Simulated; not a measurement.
CaPb

Input file:

```
crystal:
  lattice:
    - [3.5666355947, 0.0, 0.0]
    - [0.0, 3.5666355947, 0.0]
    - [0.0, 0.0, 4.62751189]
  atoms:
    - { symbol: Ca, position: [0.0, 0.0, 0.0] }
    - { symbol: Pb, position: [0.5, 0.5, 0.5] }
kpoints:
  mp_grid: { grid: [10, 10, 8] }
scf:
  occupations: { method: fermi_dirac, width: 0.08 }
hamiltonian:
  xc: pbesol
  pseudopotentials: { kind: paw }
relax:
  f_tol: 0.002
  max_steps: 80
  cell: {}
output:
  forces: true
  stress: true
  write_density: true
  write_potential: true
  elf: true
  volumetric_format: npy
```

Launched as:

```sh
dft run input.yaml --threads 1 --pin off --max-ram 3072MiB --backend cpu --events-out ev --progress --plain --runs-dir out
```

Below, planes, directions and counts refer to the conventional cell (a = 3.56 Å, b = 3.56 Å, c = 4.53 Å, α = 90.00°, β = 90.00°, γ = 90.00°).

The fields are those of the run's last geometry, not of the input's.

Space group P4/mmm; a structure from a database of computed crystals, not necessarily the ambient phase.

Computed with DFT, PBEsol, PAW with the program's default frozen-core files, scalar-relativistic; relaxation of cell and atoms.

Question: What can the converged valence pseudo-density and electron localisation function tell about the bonding?

Answer: Ca–Pb (3.39 Å): ρ at the midpoint is about 0.12 e/Å³, with its minimum of 0.1 e/Å³ about 1.4 Å from Ca; the ELF is about 0.35 at the midpoint and 0.05 at its lowest between the atoms (no shared electron pair shows on this line).
Pb–Pb (3.56 Å): ρ is about 0.13 e/Å³ halfway; the ELF is about 0.25 at the midpoint; no localised pair shows between them.
Ca–Ca (3.56 Å): ρ at the midpoint is about 0.05 e/Å³; the ELF is about 0.05 at the midpoint: no shared electron pair shows on this line.

Question: Does the calculation make it a metal, or give it a gap?

Answer: It is metallic or semimetallic at this level of theory: no gap opens.

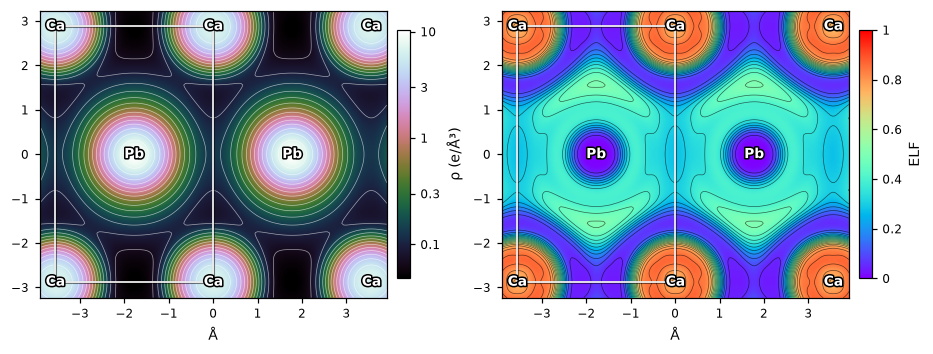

Computed valence pseudo-density and electron localisation function on the (101) plane of the conventional cell, in this order. 

Core electrons are frozen (PAW), and the valence fields are smoothed inside the atomic spheres.

Run time: the PBEsol relaxation behind this (2 atoms in its input) took 18 s on one thread of Intel Xeon Platinum 8259CL (Skylake/Cascade Lake), with a peak memory of 0.44 GiB. The host was shared, and the program was a development build.
